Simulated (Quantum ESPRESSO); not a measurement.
# FeCo (Wairauite): a ladder in cutoff, mesh and threshold together, part 2 of 2

Aim: see how far moments and order energies of FeCo (Wairauite) move with cutoff, mesh and threshold together, and what each rung costs.

Quantum ESPRESSO 7.5; PBEsol; plane waves with PseudoDojo 0.4.1 SR PBEsol standard potentials, no spin-orbit coupling (settings of the first rung).

So far, largest spin moment in the atom's sphere (μB): step 2 (rung 1, start ferro ++) 3.01; step 3 (rung 1, start antiferro q=(0,1/2,1/2) +-+-) 2.79; step 4 (rung 2, start ferro ++) 2.94; step 5 (rung 2, start antiferro q=(0,1/2,1/2) +-+-) 2.85; step 6 (rung 3, start ferro ++) 2.87.

### 7. Rung 3, start antiferro q=(0,1/2,1/2) +-+-

pw.in

```
&CONTROL
  calculation = 'scf'
  prefix = 'pwscf'
  outdir = './tmp'
  pseudo_dir = './pseudo'
  disk_io = 'nowf'
  tprnfor = .true.
  tstress = .true.
/
&SYSTEM
  ibrav = 0
  nat = 4
  ntyp = 4
  ecutwfc = 96
  nbnd = 43
  occupations = 'smearing'
  smearing = 'fd'
  degauss = 0.00367493
  nspin = 2
  starting_magnetization(1) = 0.175
  starting_magnetization(2) = -0.175
  starting_magnetization(3) = 0.1176
  starting_magnetization(4) = -0.1176
/
&ELECTRONS
  conv_thr = 8d-09
  electron_maxstep = 150
  mixing_beta = 0.3
/
ATOMIC_SPECIES
Fe1    55.8450 Fe.upf
Fe2    55.8450 Fe.upf
Co1    58.9332 Co.upf
Co2    58.9332 Co.upf
CELL_PARAMETERS angstrom
   2.8570000000    0.0000000000    0.0000000000
   0.0000000000    5.7140000000    0.0000000000
   0.0000000000    2.8570000000    2.8570000000
ATOMIC_POSITIONS crystal
Fe1     0.5000000000    0.0000000000    0.5000000000
Fe2     0.5000000000    0.5000000000    0.5000000000
Co1     0.0000000000    0.0000000000    0.0000000000
Co2     0.0000000000    0.5000000000    0.0000000000
K_POINTS automatic
10 5 10 0 0 0
```

Run with:

```sh
$ OMP_NUM_THREADS=1 mpirun -n 2 pw.x -nk 2 -in pw.in > pw.out
```

Output:

```text
     [... lines left out ...]
Program PWSCF v.7.5 starts
     [... lines left out ...]
     number of atoms/cell      =            4
     [... lines left out ...]
     number of electrons       =        66.00
     number of Kohn-Sham states=           43
     kinetic-energy cutoff     =      96.0000  Ry
     charge density cutoff     =     384.0000  Ry
     scf convergence threshold =      8.0E-09
     [... lines left out ...]
      8 Sym. Ops., with inversion, found
     [... lines left out ...]
     number of k points=   108  Fermi-Dirac smearing, width (Ry)=  0.0037
     [... lines left out ...]
     iteration # 22     ecut=    96.00 Ry     beta= 0.30
     [... lines left out ...]
     Magnetic moment per site  (integrated on atomic sphere of radius R)
     atom   1 (R=0.357)  charge= 14.3194  magn=  2.8311
     atom   2 (R=0.357)  charge= 14.3194  magn= -2.8311
     atom   3 (R=0.357)  charge= 15.5817  magn=  0.6208
     atom   4 (R=0.357)  charge= 15.5817  magn= -0.6208
     [... lines left out ...]
     the Fermi energy is    17.9462 ev
!    total energy              =   -1112.11004894 Ry
     estimated scf accuracy    <          2.4E-09 Ry
     smearing contrib. (-TS)   =      -0.00313380 Ry
     [... lines left out ...]
     total magnetization       =     0.00 Bohr mag/cell
     absolute magnetization    =     7.13 Bohr mag/cell
     convergence has been achieved in  22 iterations
     [... lines left out ...]
     Total force =     0.000000     Total SCF correction =     0.000000
     [... lines left out ...]
          total   stress  (Ry/bohr**3)                   (kbar)     P=     -143.25
     [... lines left out ...]
```

Wall time 5.6 min (2 MPI ranks of AMD EPYC 9R45, shared host); peak memory 0.93 GiB; 11 min of CPU time.

Read from the output:

```
magnetization  : 0 μB
final state    : antiferromagnetic
largest moment : 2.831 μB
```

### 8. Rung 4, start ferro ++

pw.in

```
&CONTROL
  calculation = 'scf'
  prefix = 'pwscf'
  outdir = './tmp'
  pseudo_dir = './pseudo'
  disk_io = 'nowf'
  tprnfor = .true.
  tstress = .true.
/
&SYSTEM
  ibrav = 0
  nat = 2
  ntyp = 2
  ecutwfc = 125
  nbnd = 26
  occupations = 'smearing'
  smearing = 'fd'
  degauss = 0.00367493
  nspin = 2
  starting_magnetization(1) = 0.175
  starting_magnetization(2) = 0.1176
/
&ELECTRONS
  conv_thr = 2d-10
  electron_maxstep = 150
  mixing_beta = 0.3
/
ATOMIC_SPECIES
Fe     55.8450 Fe.upf
Co     58.9332 Co.upf
CELL_PARAMETERS angstrom
   2.8570000000    0.0000000000    0.0000000000
   0.0000000000    2.8570000000    0.0000000000
   0.0000000000    0.0000000000    2.8570000000
ATOMIC_POSITIONS crystal
Fe      0.5000000000    0.5000000000    0.5000000000
Co      0.0000000000    0.0000000000    0.0000000000
K_POINTS automatic
12 12 12 0 0 0
```

Output:

```text
     [... lines left out ...]
Program PWSCF v.7.5 starts
     [... lines left out ...]
     number of atoms/cell      =            2
     [... lines left out ...]
     number of electrons       =        33.00
     number of Kohn-Sham states=           26
     kinetic-energy cutoff     =     125.0000  Ry
     charge density cutoff     =     500.0000  Ry
     scf convergence threshold =      2.0E-10
     [... lines left out ...]
     48 Sym. Ops., with inversion, found
     [... lines left out ...]
     number of k points=    84  Fermi-Dirac smearing, width (Ry)=  0.0037
     [... lines left out ...]
     iteration # 13     ecut=   125.00 Ry     beta= 0.30
     [... lines left out ...]
     Magnetic moment per site  (integrated on atomic sphere of radius R)
     atom   1 (R=0.357)  charge= 14.3439  magn=  2.8591
     atom   2 (R=0.357)  charge= 15.5429  magn=  1.8078
     [... lines left out ...]
     the Fermi energy is    18.1892 ev
!    total energy              =    -556.09720242 Ry
     estimated scf accuracy    <          6.1E-11 Ry
     smearing contrib. (-TS)   =      -0.00071676 Ry
     [... lines left out ...]
     total magnetization       =     4.57 Bohr mag/cell
     absolute magnetization    =     4.82 Bohr mag/cell
     convergence has been achieved in  13 iterations
     [... lines left out ...]
     Total force =     0.000000     Total SCF correction =     0.000000
     [... lines left out ...]
          total   stress  (Ry/bohr**3)                   (kbar)     P=     -111.58
     [... lines left out ...]
```

Run time: 50 s. Hardware: 2 MPI ranks; peak memory 0.42 GiB.

This step gave:

| Quantity | Value |
| --- | --- |
| magnetization | 4.569 μB |
| final state | ferromagnetic |
| largest moment | 2.859 μB |

### 9. Rung 4, start antiferro q=(0,1/2,1/2) +-+-

pw.in

```
&CONTROL
  calculation = 'scf'
  prefix = 'pwscf'
  outdir = './tmp'
  pseudo_dir = './pseudo'
  disk_io = 'nowf'
  tprnfor = .true.
  tstress = .true.
/
&SYSTEM
  ibrav = 0
  nat = 4
  ntyp = 4
  ecutwfc = 125
  nbnd = 43
  occupations = 'smearing'
  smearing = 'fd'
  degauss = 0.00367493
  nspin = 2
  starting_magnetization(1) = 0.175
  starting_magnetization(2) = -0.175
  starting_magnetization(3) = 0.1176
  starting_magnetization(4) = -0.1176
/
&ELECTRONS
  conv_thr = 4d-10
  electron_maxstep = 150
  mixing_beta = 0.3
/
ATOMIC_SPECIES
Fe1    55.8450 Fe.upf
Fe2    55.8450 Fe.upf
Co1    58.9332 Co.upf
Co2    58.9332 Co.upf
CELL_PARAMETERS angstrom
   2.8570000000    0.0000000000    0.0000000000
   0.0000000000    5.7140000000    0.0000000000
   0.0000000000    2.8570000000    2.8570000000
ATOMIC_POSITIONS crystal
Fe1     0.5000000000    0.0000000000    0.5000000000
Fe2     0.5000000000    0.5000000000    0.5000000000
Co1     0.0000000000    0.0000000000    0.0000000000
Co2     0.0000000000    0.5000000000    0.0000000000
K_POINTS automatic
12 6 12 0 0 0
```

Output:

```text
     [... lines left out ...]
Program PWSCF v.7.5 starts
     [... lines left out ...]
     number of atoms/cell      =            4
     [... lines left out ...]
     number of electrons       =        66.00
     number of Kohn-Sham states=           43
     kinetic-energy cutoff     =     125.0000  Ry
     charge density cutoff     =     500.0000  Ry
     scf convergence threshold =      4.0E-10
     [... lines left out ...]
      8 Sym. Ops., with inversion, found
     [... lines left out ...]
     number of k points=   175  Fermi-Dirac smearing, width (Ry)=  0.0037
     [... lines left out ...]
     iteration # 24     ecut=   125.00 Ry     beta= 0.30
     [... lines left out ...]
     Magnetic moment per site  (integrated on atomic sphere of radius R)
     atom   1 (R=0.357)  charge= 14.3188  magn=  2.8358
     atom   2 (R=0.357)  charge= 14.3188  magn= -2.8358
     atom   3 (R=0.357)  charge= 15.5822  magn=  0.5983
     atom   4 (R=0.357)  charge= 15.5822  magn= -0.5984
     [... lines left out ...]
     the Fermi energy is    17.9445 ev
!    total energy              =   -1112.11036737 Ry
     estimated scf accuracy    <          1.5E-10 Ry
     smearing contrib. (-TS)   =      -0.00322293 Ry
     [... lines left out ...]
     total magnetization       =    -0.00 Bohr mag/cell
     absolute magnetization    =     7.09 Bohr mag/cell
     convergence has been achieved in  24 iterations
     [... lines left out ...]
     Total force =     0.000000     Total SCF correction =     0.000000
     [... lines left out ...]
          total   stress  (Ry/bohr**3)                   (kbar)     P=     -143.11
     [... lines left out ...]
```

Wall time 17 min (2 MPI ranks); peak memory 2 GiB; 35 min of CPU time.

This step gave:

```yaml
magnetization: 0 μB
final_state: antiferromagnetic
largest_moment: 2.836 μB
```

### 10. A faulty input

As a test, an input with a fault in it is run.

pw.in

```
&CONTROL
  calculation = 'scf'
  prefix = 'pwscf'
  outdir = './tmp'
  pseudo_dir = './pseudo'
  disk_io = 'nowf'
  tprnfor = .true.
  tstress = .true.
/
&SYSTEM
  ibrav = 0
  nat = 2
  ntyp = 2
  encut = 500
  ecutwfc = 96
  nbnd = 26
  occupations = 'smearing'
  smearing = 'fd'
  degauss = 0.00367493
  nspin = 2
  starting_magnetization(1) = 0.175
  starting_magnetization(2) = 0.1176
/
&ELECTRONS
  conv_thr = 4d-09
  electron_maxstep = 60
  mixing_beta = 0.3
/
ATOMIC_SPECIES
Fe     55.8450 Fe.upf
Co     58.9332 Co.upf
CELL_PARAMETERS angstrom
   2.8570000000    0.0000000000    0.0000000000
   0.0000000000    2.8570000000    0.0000000000
   0.0000000000    0.0000000000    2.8570000000
ATOMIC_POSITIONS crystal
Fe      0.5000000000    0.5000000000    0.5000000000
Co      0.0000000000    0.0000000000    0.0000000000
K_POINTS automatic
12 12 12 0 0 0
```

Output:

```text
     [... lines left out ...]
Program PWSCF v.7.5 starts
     Error in routine  read_namelists (1):
      bad line in namelist &system: "  encut = 500" (error could be in the previous line)
 %%%%%%%%%%%%%%%%%%%%%%%%%%%%%%%%%%%%%%%%%%%%%%%%%%%%%%%%%%%%%%%%%%%%%%%%%%%%%%
     stopping ...
```

The job ended after 0.62 s (2 MPI ranks; peak memory 0.05 GiB).

The input was rejected at the start.

The program's message: “read_namelists (1): bad line in namelist &system: " encut = 500" (error could be in the previous line)”

The fault put into the input: a keyword of another program.

### 11. The rungs together

Ladder, by row:

| rung | cutoff (eV) | mesh | state from the first start | state from the second start | second less first (meV a seeded atom) | moment, first (μB) | moment, second (μB) | CPU time (s) |
| --- | --- | --- | --- | --- | --- | --- | --- | --- |
| 1 | 721 | 4x4x4 | ferromagnetic | antiferromagnetic | 262.6 | 3.01 | 2.786 | 76.4 |
| 2 | 980 | 6x6x6 | ferromagnetic | antiferromagnetic | 288.6 | 2.941 | 2.851 | 136.2 |
| 3 | 1306 | 10x10x10 | ferromagnetic | antiferromagnetic | 286 | 2.874 | 2.831 | 714.3 |
| 4 | 1701 | 12x12x12 | ferromagnetic | antiferromagnetic | 285.8 | 2.859 | 2.836 | 2196 |

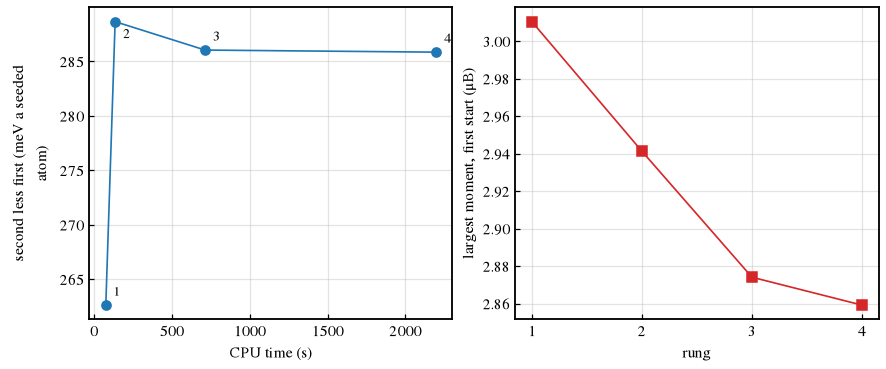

Result against cost, rungs numbered as in the table, and the moment by rung.

### 12. Results

```yaml
range_of_the_largest_moment_first_start: 2.86 to 3.01 μB; second start 2.79 to 2.85 μB
range_of_cpu_time: 76 s to 37 min
range_of_the_energy_difference: 263 to 289 meV a seeded atom
first_rung_that_agrees_with_the_last_margins_below: 3
```

What this shows: From rung 3 on the states are those of the last rung, the moments stay within 0.05 μB of it and the difference within 14 meV; rung 3 took 33 % of its CPU time.

[Logs and program files are shortened in this print: banners, set-up blocks, solver, clock and traceback lines can be left out without a mark of their own.]

[Logs are printed without paths, hosts, clocks, repeated set-up lines and the standing remarks that a program may print on its own settings, such as how far it seeks lower states.]

[Hosts, paths, dates, database ids (printed as entryN), source tags and the programs' standing remarks are cut or masked in the printed files.]

[Where a cell is said to come from a database of computed structures, the database is the Materials Project.]
